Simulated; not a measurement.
# Majority and minority states of 1T-TiBr₂ monolayer

1T-TiBr₂ monolayer, with a = 3.629 Å in the plane. Calculated with the PBEsol functional (a plane-wave cutoff of 420 eV and 12 × 12 × 1 k-points). Moments: Ti 1.1 μB, on a single atom of the cell; whether another order lies lower isn't shown here. The curves are smoothed (Gaussian, σ = 0.11 eV).

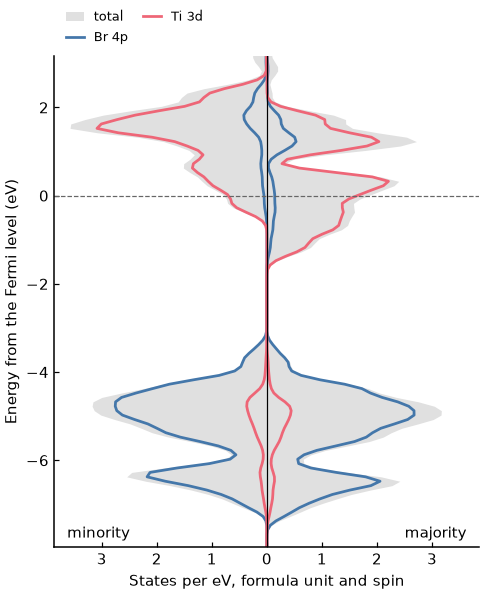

The net spin moment, the surplus of filled majority states, is 1.42 μB per formula unit. At the Fermi level the two spins have 1.8 (majority) and 0.78 (minority) states per eV and formula unit. Majority states prevail there. Averaged over filled and empty states, the Ti 3d states of the two spins are centred at −0.58 and 0.35 eV, an exchange splitting of 0.93 eV. A measurement may find a gap here, which a calculation loses easily through its functional, its magnetic order or a cell that keeps atoms alike.

Run time: 29 s on 2 threads of Intel Xeon 6975P-C (Granite Rapids), shared host (SCF, states at listed k-points, fields at the nuclei and DOS, PBEsol, spin-polarised, TiBr2, 3 atoms, k-mesh 12×12×1, cutoff 420 eV).
